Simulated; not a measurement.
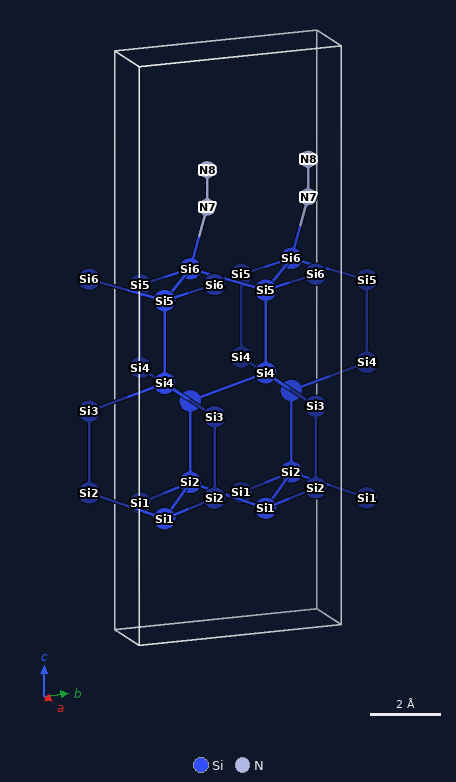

Figure 1. The input geometry (ball-and-stick view of the 1 × 2 repeat of the cell, with the vacuum cut short, seen slightly off an axis; neighbours outside the cell are drawn fainter; atoms are numbered from 1 in the order of the input). An atom can appear more than once, as a periodic image. Near neighbours in the periodic cell (some may lie outside the picture): Si has 3 Si at 2.36 Å; Si has 4 Si at 2.32 to 2.41 Å; Si has 1 N at 1.86 Å and 3 Si at 2.32 Å; N has 1 N at 1.10 Å and 1 Si at 1.86 Å; N has 1 N at 1.10 Å.

## Geometry relaxation of Si3N (part 1 of 2)

Si3N (slab, 8 atoms in the cell), computed with DFT PBE, scalar-relativistic, plane waves, PAW, PAW set soft_1, no spin polarisation.

The structure derives from a Materials Project entry. The input holds or restrains some coordinates. Forces given for the steps count only the free coordinates. Figures and captions count atoms from 1; the log counts them from 0 in places.

**Input file**
```yaml
crystal:
  lattice:
    - [3.8510821792, 0.0, 0.0]
    - [-1.9255410896, 3.3351349992, 0.0]
    - [0.0, 0.0, 23.6320432237]
  atoms:
    - { symbol: Si, position: [0.6666666667, 0.3333333333, 0.169261708] }
    - { symbol: Si, position: [0.3333333333, 0.6666666667, 0.2031599699] }
    - { symbol: Si, position: [0.3333333333, 0.6666666667, 0.3039238099] }
    - { symbol: Si, position: [0.6666666667, 0.3333333333, 0.336271074] }
    - { symbol: Si, position: [0.6666666667, 0.3333333333, 0.4384218633] }
    - { symbol: Si, position: [0.3333333333, 0.6666666667, 0.4668256197] }
    - { symbol: "N", position: [0.3333333333, 0.8333333333, 0.5406174519] }
    - { symbol: "N", position: [0.3333333333, 0.8333333333, 0.5871644216] }
basis:
  ecutwfc: 420
kpoints:
  mp_grid: { grid: [9, 9, 1] }
hamiltonian:
  xc: pbe
  pseudopotentials: { kind: paw, paw: { folder: soft_1 } }
scf:
  occupations: { method: gaussian, width: 0.05 }
output:
  forces: true
  eigenvalues: true
relax:
  adjacent_minimum: "off"
  f_tol: 0.025
  max_steps: 16
  constraints: [{ sites: [0, 1, 2, 3, 4, 5] }, { sites: [6, 7], fix: xy }]
efield:
  axis: 3
  dipole_correction: true
  ramp_width: 0.04
```

Run on 1 thread of Arm Neoverse V1, 24 GiB of memory available, shared host.

Command:
```bash
dft run input.yaml --threads 1 --pin off --max-ram 3072MiB --backend cpu --events-out ev --progress --plain --runs-dir out
```

**Output**
```
Engine: dft, aarch64-unknown-linux-gnu
Pseudopotentials: kind: paw
Pseudopotential: Si, paw, valence charge 4, recommended cutoff 420 eV (normal), [file]
Pseudopotential: N, paw, valence charge 5, recommended cutoff 420 eV (normal), [file]
Functional definition: PBE
  parameter kappa = 0.804
  parameter beta = 0.06672455060314922
  exchange = pbe_x(kappa = kappa, mu = beta*pi^2/3)
  correlation = pbe_c(beta = beta)
Crystal: 8 atoms, lattice volume = 303.527 Å³
Basis set: ecut = 420 eV, 5935 PW (Γ), exchange–correlation on 54×54×320 points (8 copies of the dense FFT grid, shifted against one another)
Bands: 25, of which v1, the nominal top of the filled ones, is band 17 counted from 1 (16 counted from 0)
Symmetry: 1 space group operations
Space group: P1 (ITA 1), of the structure as read, at distance tolerance 6.7e-5 Å
k-points: 41 of 81 (time reversal used)
Non-local potential: Si, projectors of the file, l = 0: 2, l = 1: 2, l = 2: 1
Non-local potential: N, projectors of the file, l = 0: 2, l = 1: 2, l = 2: 1
PAW form: soft (Blöchl's): semilocal exchange-correlation on the pseudo side does not see the compensation charge
PAW one-centre angular grid: Si, 110 points (default); XC on 64 Gauss nodes
PAW one-centre angular grid: N, 110 points (default); XC on 64 Gauss nodes
Initial density: superposition of atomic densities (neutral atoms: chi_scale 0, normalization atom)
Initial wavefunctions: pseudopotential atomic-orbital guess
Functional: x = pbe(κ = 0.804, μ = 0.2195149727645171), c = pbe(β = 0.06672455060314922)
SCF iter   1: F=—  HF=-4581.534573 eV  |F-HF|=—  |Δ(HF+E_count)|=         —  Δρ=4.46e-2  dr2=1.83e1  ethr=3.10e-3  p=-0.000 e·Å  D=-1.39e-7 V/Å  ΔV_dip=0.00 eV  dr2_dipole=9.03e0  V_vac-E_F(+/−)=6.01/6.01 eV  ⟨swp⟩=12.0  Hψ=8049  notcnv=0  defer=2
efield: sawtooth ramp at fractional position 0.8582 (placed from the atoms, in the widest stretch of the axis that holds none; the zero of the levels goes with the place), width 0.0400; the density the first Hamiltonian is built on has a dipole p = -0.000 e·Å; the dipole correction subtracts the counter field D = -1.39e-7 V/Å, which shifts the + side's vacuum level by +0.00 eV against the − side's; the planar-averaged density in the ramp window peaks in size at 5.0e-7 e/Å³
preconditioner: auto → Resta (q_TF=auto, 1.894 Å⁻¹)  ε∞=3.0  [insulator: Δε(μ)=0.205 eV  Ē_g=8.454 eV  σ=0.050 eV  W_gap=1.00  n_scr=20 (ndim 8)  ℏωp=12.1 eV  f_vac=0.439  D(μ)=0.02/eV (n_scr^D=0)  ε∞_Penn≈3.0  vacuum switching on, ρ_ref=5.2e-3 e/Å³]
SCF iter   2: F=—  HF=-4617.719814 eV  |F-HF|=—  |Δ(HF+E_count)|=    3.62e1  Δρ=1.13e-1  dr2=1.16e3  ethr=3.10e-3  p=0.927 e·Å  D=5.52e-1 V/Å  ΔV_dip=-13.05 eV  dr2_dipole=8.31e2  V_vac-E_F(+/−)=-0.33/12.73 eV  ⟨swp⟩=12.8  Hψ=5839  notcnv=0  defer=152  recentre
preconditioner: auto → LDOS  [metal: Δε(μ)=0.013 eV  Ē_g=8.998 eV  σ=0.050 eV  W_gap=0.15  n_scr=20 (ndim 8)  ℏωp=11.7 eV  f_vac=0.441  D(μ)=6.58/eV (n_scr^D=44)  β→1.0]
SCF iter   3: F=—  HF=-4581.185522 eV  |F-HF|=—  |Δ(HF+E_count)|=    3.65e1  Δρ=4.03e-2  dr2=1.59e1  ethr=3.10e-3  p=0.011 e·Å  D=6.31e-3 V/Å  ΔV_dip=-0.15 eV  dr2_dipole=8.04e0  V_vac-E_F(+/−)=5.86/6.01 eV  ⟨swp⟩=6.5  Hψ=4534  notcnv=0  defer=99
SCF iter   4: F=—  HF=-4580.776509 eV  |F-HF|=—  |Δ(HF+E_count)|=   4.09e-1  Δρ=3.98e-2  dr2=7.40e0  ethr=3.10e-3  p=0.093 e·Å  D=5.56e-2 V/Å  ΔV_dip=-1.31 eV  dr2_dipole=3.05e0  V_vac-E_F(+/−)=5.09/6.40 eV  ⟨swp⟩=3.3  Hψ=1588  notcnv=0  defer=109
SCF iter   5: F=—  HF=-4580.305234 eV  |F-HF|=—  |Δ(HF+E_count)|=   4.71e-1  Δρ=2.89e-2  dr2=6.76e0  ethr=3.10e-3  p=0.073 e·Å  D=4.34e-2 V/Å  ΔV_dip=-1.02 eV  dr2_dipole=3.09e0  V_vac-E_F(+/−)=4.71/5.74 eV  ⟨swp⟩=3.7  Hψ=1907  notcnv=0  defer=90
SCF iter   6: F=—  HF=-4579.805987 eV  |F-HF|=—  |Δ(HF+E_count)|=   4.99e-1  Δρ=1.57e-2  dr2=1.63e0  ethr=3.10e-3  p=0.093 e·Å  D=5.52e-2 V/Å  ΔV_dip=-1.30 eV  dr2_dipole=6.40e-1  V_vac-E_F(+/−)=4.17/5.47 eV  ⟨swp⟩=2.9  Hψ=1874  notcnv=0  defer=94
SCF iter   7: F=—  HF=-4579.656583 eV  |F-HF|=—  |Δ(HF+E_count)|=   1.49e-1  Δρ=5.82e-3  dr2=1.26e-1  ethr=3.10e-3  p=0.074 e·Å  D=4.39e-2 V/Å  ΔV_dip=-1.04 eV  dr2_dipole=1.50e-2  V_vac-E_F(+/−)=4.19/5.22 eV  ⟨swp⟩=2.2  Hψ=1158  notcnv=0  defer=92
SCF iter   8: F=—  HF=-4579.636335 eV  |F-HF|=—  |Δ(HF+E_count)|=   2.02e-2  Δρ=1.87e-3  dr2=3.99e-2  ethr=3.71e-4  p=0.060 e·Å  D=3.58e-2 V/Å  ΔV_dip=-0.85 eV  dr2_dipole=1.99e-2  V_vac-E_F(+/−)=4.23/5.08 eV  ⟨swp⟩=2.9  Hψ=2125  notcnv=0  defer=100
SCF iter   9: F=—  HF=-4579.634863 eV  |F-HF|=—  |Δ(HF+E_count)|=   1.47e-3  Δρ=9.26e-4  dr2=1.89e-2  ethr=1.17e-4  p=0.054 e·Å  D=3.21e-2 V/Å  ΔV_dip=-0.76 eV  dr2_dipole=1.19e-2  V_vac-E_F(+/−)=4.28/5.04 eV  ⟨swp⟩=1.0  Hψ=937  notcnv=0  defer=98
SCF iter  10: F=—  HF=-4579.634411 eV  |F-HF|=—  |Δ(HF+E_count)|=   4.52e-4  Δρ=1.71e-4  dr2=1.39e-4  ethr=5.57e-5  p=0.052 e·Å  D=3.08e-2 V/Å  ΔV_dip=-0.73 eV  dr2_dipole=3.31e-5  V_vac-E_F(+/−)=4.30/5.03 eV  ⟨swp⟩=1.0  Hψ=925  notcnv=0  defer=98
SCF iter  11: F=—  HF=-4579.634480 eV  |F-HF|=—  |Δ(HF+E_count)|=   6.90e-5  Δρ=6.39e-5  dr2=1.69e-5  ethr=4.08e-7  p=0.050 e·Å  D=3.01e-2 V/Å  ΔV_dip=-0.71 eV  dr2_dipole=4.31e-6  V_vac-E_F(+/−)=4.30/5.02 eV  ⟨swp⟩=2.1  Hψ=1683  notcnv=0  defer=98
SCF iter  12: F=-4579.634480 eV  HF=-4579.634481 eV  |F-HF|=1.04e-6  |Δ(HF+E_count)|=   1.46e-6  Δρ=1.44e-5  dr2=2.10e-6  ethr=4.60e-8  p=0.050 e·Å  D=3.00e-2 V/Å  ΔV_dip=-0.71 eV  dr2_dipole=1.90e-8  V_vac-E_F(+/−)=4.30/5.01 eV  ⟨swp⟩=18.0  Hψ=8011  notcnv=0
SCF 1 converged in 12 iterations: F = -4579.634480 eV  dr2 = 2.10e-6
  greatest PAW one-centre occupation: 0.856 electrons in one spin orbital (limit 2), on the N atom at site 7 (counted from 0), in its partial waves of l = 0
relax step   1: F+E_penalty+E_count = -4579.63447998 eV  Δ(F+E_penalty+E_count) = +0.000e0 eV  max|allowed force component| = 4.846e0 eV/Å  Δτ_max = 0.0000 Å  (12 SCF iters, dr2 threshold 1.56e-5 eV, accepted)
Initial density: handed on by an earlier stage of this run
Initial wavefunctions: those handed on with the density
iter 1 solved again at ethr=5.14e-4 eV; its pass at ethr=3.10e-3 eV (dr2=1.75e-1 eV) is discarded
SCF iter   1: F=—  HF=-4579.765455 eV  |F-HF|=—  |Δ(HF+E_count)|=         —  Δρ=7.96e-3  dr2=1.78e-1  ethr=5.14e-4  p=0.050 e·Å  D=3.00e-2 V/Å  ΔV_dip=-0.71 eV  dr2_dipole=1.09e-1  V_vac-E_F(+/−)=4.32/5.02 eV  ⟨swp⟩=1.0  Hψ=4390  notcnv=0  defer=67
efield: sawtooth ramp at fractional position 0.8582 (handed on by an earlier solve), width 0.0400; the density the first Hamiltonian is built on has a dipole p = 0.050 e·Å; the dipole correction subtracts the counter field D = 3.00e-2 V/Å, which shifts the + side's vacuum level by -0.71 eV against the − side's; the planar-averaged density in the ramp window peaks in size at 1.6e-6 e/Å³
preconditioner: auto → LDOS  [metal: Δε(μ)=0.016 eV  Ē_g=8.112 eV  σ=0.050 eV  W_gap=0.18  n_scr=20 (ndim 8)  ℏωp=12.1 eV  f_vac=0.448  D(μ)=6.54/eV (n_scr^D=44)  β→1.0]
SCF iter   2: F=—  HF=-4579.755625 eV  |F-HF|=—  |Δ(HF+E_count)|=   9.83e-3  Δρ=2.74e-3  dr2=2.63e-2  ethr=5.14e-4  p=0.033 e·Å  D=2.00e-2 V/Å  ΔV_dip=-0.47 eV  dr2_dipole=6.04e-3  V_vac-E_F(+/−)=4.55/5.02 eV  ⟨swp⟩=2.0  Hψ=1854  notcnv=0  defer=67
SCF iter   3: F=—  HF=-4579.752495 eV  |F-HF|=—  |Δ(HF+E_count)|=   3.13e-3  Δρ=1.18e-3  dr2=3.05e-3  ethr=7.74e-5  p=0.034 e·Å  D=2.02e-2 V/Å  ΔV_dip=-0.48 eV  dr2_dipole=9.11e-5  V_vac-E_F(+/−)=4.53/5.01 eV  ⟨swp⟩=2.0  Hψ=1844  notcnv=0  defer=86
SCF iter   4: F=—  HF=-4579.752011 eV  |F-HF|=—  |Δ(HF+E_count)|=   4.84e-4  Δρ=1.68e-4  dr2=1.35e-4  ethr=8.97e-6  p=0.033 e·Å  D=1.96e-2 V/Å  ΔV_dip=-0.46 eV  dr2_dipole=1.67e-5  V_vac-E_F(+/−)=4.55/5.01 eV  ⟨swp⟩=2.0  Hψ=1528  notcnv=0  defer=91
SCF iter   5: F=-4579.752034 eV  HF=-4579.752037 eV  |F-HF|=3.50e-6  |Δ(HF+E_count)|=   2.62e-5  Δρ=5.63e-5  dr2=1.89e-5  ethr=2.94e-7  p=0.033 e·Å  D=1.94e-2 V/Å  ΔV_dip=-0.46 eV  dr2_dipole=2.04e-6  V_vac-E_F(+/−)=4.55/5.01 eV  ⟨swp⟩=11.5  Hψ=5953  notcnv=0
SCF 2 converged in 5 iterations: F = -4579.752034 eV  dr2 = 1.89e-5
  greatest PAW one-centre occupation: 0.852 electrons in one spin orbital (limit 2), on the N atom at site 7 (counted from 0), in its partial waves of l = 0
relax step   2: F+E_penalty+E_count = -4579.75203388 eV  Δ(F+E_penalty+E_count) = -1.176e-1 eV  max|allowed force component| = 5.626e-1 eV/Å  Δτ_max = 0.0716 Å  (5 SCF iters, dr2 threshold 1.00e-4 eV, accepted)
[... from here on the SCF iterations and repeated set-up lines of each step are left out, up to the last step ...]
SCF 3 converged in 6 iterations: F = -4579.774778 eV  dr2 = 1.34e-5
relax step   3: F+E_penalty+E_count = -4579.77477753 eV  Δ(F+E_penalty+E_count) = -2.274e-2 eV  max|allowed force component| = 7.904e-1 eV/Å  Δτ_max = 0.0444 Å  (6 SCF iters, dr2 threshold 1.98e-5 eV, accepted)
SCF 4 converged in 7 iterations: F = -4579.813963 eV  dr2 = 1.28e-5
relax step   4: F+E_penalty+E_count = -4579.81396317 eV  Δ(F+E_penalty+E_count) = -3.919e-2 eV  max|allowed force component| = 4.931e-1 eV/Å  Δτ_max = 0.1129 Å  (7 SCF iters, dr2 threshold 3.91e-5 eV, accepted)
SCF 5 converged in 7 iterations: F = -4579.885972 eV  dr2 = 2.43e-5
relax step   5: F+E_penalty+E_count = -4579.88597232 eV  Δ(F+E_penalty+E_count) = -7.201e-2 eV  max|allowed force component| = 3.183e-1 eV/Å  Δτ_max = 0.1949 Å  (7 SCF iters, dr2 threshold 9.46e-5 eV, accepted)
SCF 6 converged in 7 iterations: F = -4579.997272 eV  dr2 = 2.80e-5
relax step   6: F+E_penalty+E_count = -4579.99727241 eV  Δ(F+E_penalty+E_count) = -1.113e-1 eV  max|allowed force component| = 3.948e-1 eV/Å  Δτ_max = 0.1950 Å  (7 SCF iters, dr2 threshold 3.94e-5 eV, accepted)
SCF 7 converged in 6 iterations: F = -4580.118631 eV  dr2 = 5.31e-5
relax step   7: F+E_penalty+E_count = -4580.11863147 eV  Δ(F+E_penalty+E_count) = -1.214e-1 eV  max|allowed force component| = 8.654e-1 eV/Å  Δτ_max = 0.1909 Å  (6 SCF iters, dr2 threshold 6.49e-5 eV, accepted)
SCF 8 converged in 7 iterations: F = -4580.226040 eV  dr2 = 1.59e-6
relax step   8: F+E_penalty+E_count = -4580.22604004 eV  Δ(F+E_penalty+E_count) = -1.074e-1 eV  max|allowed force component| = 1.090e0 eV/Å  Δτ_max = 0.1908 Å  (7 SCF iters, dr2 threshold 1.00e-4 eV, accepted)
SCF 9 converged in 6 iterations: F = -4580.312491 eV  dr2 = 9.21e-6
relax step   9: F+E_penalty+E_count = -4580.31249144 eV  Δ(F+E_penalty+E_count) = -8.645e-2 eV  max|allowed force component| = 1.952e-1 eV/Å  Δτ_max = 0.1959 Å  (6 SCF iters, dr2 threshold 1.00e-4 eV, accepted)
SCF 10 converged in 7 iterations: F = -4580.370107 eV  dr2 = 1.95e-6
relax step  10: F+E_penalty+E_count = -4580.37010679 eV  Δ(F+E_penalty+E_count) = -5.762e-2 eV  max|allowed force component| = 2.546e-1 eV/Å  Δτ_max = 0.1950 Å  (7 SCF iters, dr2 threshold 2.38e-6 eV, accepted)
SCF 11 converged in 7 iterations: F = -4580.407191 eV  dr2 = 1.99e-6
relax step  11: F+E_penalty+E_count = -4580.40719092 eV  Δ(F+E_penalty+E_count) = -3.708e-2 eV  max|allowed force component| = 1.209e-1 eV/Å  Δτ_max = 0.1949 Å  (7 SCF iters, dr2 threshold 4.05e-6 eV, accepted)
SCF 12 converged in 7 iterations: F = -4580.429909 eV  dr2 = 1.38e-6
relax step  12: F+E_penalty+E_count = -4580.42990930 eV  Δ(F+E_penalty+E_count) = -2.272e-2 eV  max|allowed force component| = 1.199e-1 eV/Å  Δτ_max = 0.1948 Å  (7 SCF iters, dr2 threshold 3.30e-6 eV, accepted)
SCF 13 converged in 7 iterations: F = -4580.443319 eV  dr2 = 1.40e-6
relax step  13: F+E_penalty+E_count = -4580.44331909 eV  Δ(F+E_penalty+E_count) = -1.341e-2 eV  max|allowed force component| = 4.666e-2 eV/Å  Δτ_max = 0.1947 Å  (7 SCF iters, dr2 threshold 3.24e-6 eV, accepted)
iter 1 solved again at ethr=1.60e-3 eV; its pass at ethr=3.10e-3 eV (dr2=5.43e-1 eV) is discarded
SCF iter   1: F=—  HF=-4580.484440 eV  |F-HF|=—  |Δ(HF+E_count)|=         —  Δρ=2.84e-2  dr2=5.54e-1  ethr=1.60e-3  p=0.025 e·Å  D=1.51e-2 V/Å  ΔV_dip=-0.36 eV  dr2_dipole=1.06e-2  V_vac-E_F(+/−)=4.41/4.76 eV  ⟨swp⟩=1.0  Hψ=4756  notcnv=0  defer=17
efield: sawtooth ramp at fractional position 0.8582 (handed on by an earlier solve), width 0.0400; the density the first Hamiltonian is built on has a dipole p = 0.025 e·Å; the dipole correction subtracts the counter field D = 1.51e-2 V/Å, which shifts the + side's vacuum level by -0.36 eV against the − side's; the planar-averaged density in the ramp window peaks in size at 1.0e-5 e/Å³
preconditioner: auto → LDOS  [insulator: Δε(μ)=0.135 eV  Ē_g=7.964 eV  σ=0.050 eV  W_gap=0.83  n_scr=20 (ndim 8)  ℏωp=12.1 eV  f_vac=0.394  D(μ)=2.25/eV (n_scr^D=8)  ε∞_Penn≈3.3  β→1.0]
SCF iter   2: F=—  HF=-4580.877320 eV  |F-HF|=—  |Δ(HF+E_count)|=   3.93e-1  Δρ=2.48e-2  dr2=2.27e0  ethr=1.60e-3  p=-0.072 e·Å  D=-4.32e-2 V/Å  ΔV_dip=1.02 eV  dr2_dipole=1.78e-1  V_vac-E_F(+/−)=5.76/4.74 eV  ⟨swp⟩=3.2  Hψ=2145  notcnv=0  defer=25  recentre
SCF iter   3: F=—  HF=-4580.551809 eV  |F-HF|=—  |Δ(HF+E_count)|=   3.26e-1  Δρ=1.71e-2  dr2=6.31e-1  ethr=1.60e-3  p=0.063 e·Å  D=3.75e-2 V/Å  ΔV_dip=-0.89 eV  dr2_dipole=2.33e-2  V_vac-E_F(+/−)=3.87/4.76 eV  ⟨swp⟩=3.0  Hψ=2312  notcnv=0  defer=24
SCF iter   4: F=—  HF=-4580.450805 eV  |F-HF|=—  |Δ(HF+E_count)|=   1.01e-1  Δρ=9.00e-4  dr2=1.57e-3  ethr=1.60e-3  p=0.021 e·Å  D=1.24e-2 V/Å  ΔV_dip=-0.29 eV  dr2_dipole=2.39e-4  V_vac-E_F(+/−)=4.46/4.76 eV  ⟨swp⟩=2.0  Hψ=2135  notcnv=0  defer=17
SCF iter   5: F=—  HF=-4580.450804 eV  |F-HF|=—  |Δ(HF+E_count)|=   1.20e-6  Δρ=3.29e-4  dr2=1.61e-4  ethr=4.61e-6  p=0.021 e·Å  D=1.24e-2 V/Å  ΔV_dip=-0.29 eV  dr2_dipole=4.81e-5  V_vac-E_F(+/−)=4.46/4.76 eV  ⟨swp⟩=1.8  Hψ=1061  notcnv=0  defer=55
SCF iter   6: F=—  HF=-4580.450825 eV  |F-HF|=—  |Δ(HF+E_count)|=   2.14e-5  Δρ=9.88e-5  dr2=2.74e-5  ethr=4.74e-7  p=0.021 e·Å  D=1.26e-2 V/Å  ΔV_dip=-0.30 eV  dr2_dipole=7.02e-6  V_vac-E_F(+/−)=4.46/4.76 eV  ⟨swp⟩=2.0  Hψ=1311  notcnv=0  defer=55
SCF iter   7: F=—  HF=-4580.450865 eV  |F-HF|=—  |Δ(HF+E_count)|=   3.96e-5  Δρ=3.07e-5  dr2=1.78e-6  ethr=8.06e-8  p=0.021 e·Å  D=1.26e-2 V/Å  ΔV_dip=-0.30 eV  dr2_dipole=2.94e-8  V_vac-E_F(+/−)=4.46/4.76 eV  ⟨swp⟩=2.0  Hψ=1211  notcnv=0  defer=55
SCF iter   8: F=—  HF=-4580.450865 eV  |F-HF|=—  |Δ(HF+E_count)|=   3.32e-7  Δρ=4.96e-6  dr2=1.87e-7  ethr=5.24e-9  p=0.021 e·Å  D=1.26e-2 V/Å  ΔV_dip=-0.30 eV  dr2_dipole=6.58e-8  V_vac-E_F(+/−)=4.46/4.76 eV  ⟨swp⟩=2.0  Hψ=1318  notcnv=0  defer=55
SCF iter   9: F=-4580.450865 eV  HF=-4580.450865 eV  |F-HF|=2.92e-8  |Δ(HF+E_count)|=   1.51e-9  Δρ=1.31e-6  dr2=2.60e-8  ethr=2.94e-10  p=0.021 e·Å  D=1.26e-2 V/Å  ΔV_dip=-0.30 eV  dr2_dipole=8.14e-9  V_vac-E_F(+/−)=4.46/4.76 eV  ⟨swp⟩=12.0  Hψ=4931  notcnv=0
SCF 14 converged in 9 iterations: F = -4580.450865 eV  dr2 = 2.60e-8
relax step  14: F+E_penalty+E_count = -4580.45086462 eV  Δ(F+E_penalty+E_count) = -7.546e-3 eV  max|allowed force component| = 1.444e-2 eV/Å  Δτ_max = 0.1949 Å  (9 SCF iters, accepted)
```

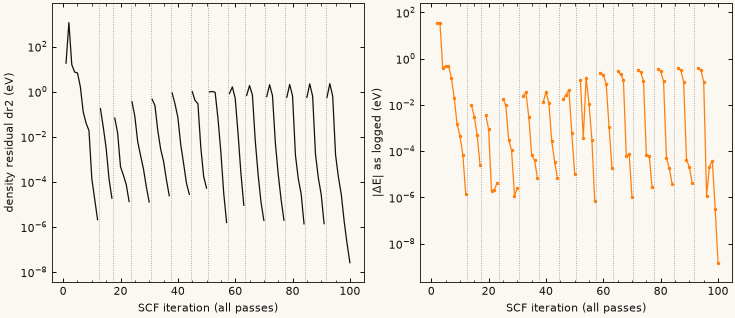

Figure 2. Convergence of the self-consistent field: density residual dr2 and size of the energy change against the SCF iteration. The dotted lines part the SCF passes of the relaxation: geometry steps, rejected trials and re-solves on a re-selected basis. The 14 passes take 5 to 12 iterations each, 100 in all.

Cost: the PBE relaxation behind this (8 atoms in its input) took 8.3 min of wall time on one thread of Arm Neoverse V1. The machine was shared, and the program was a development build.
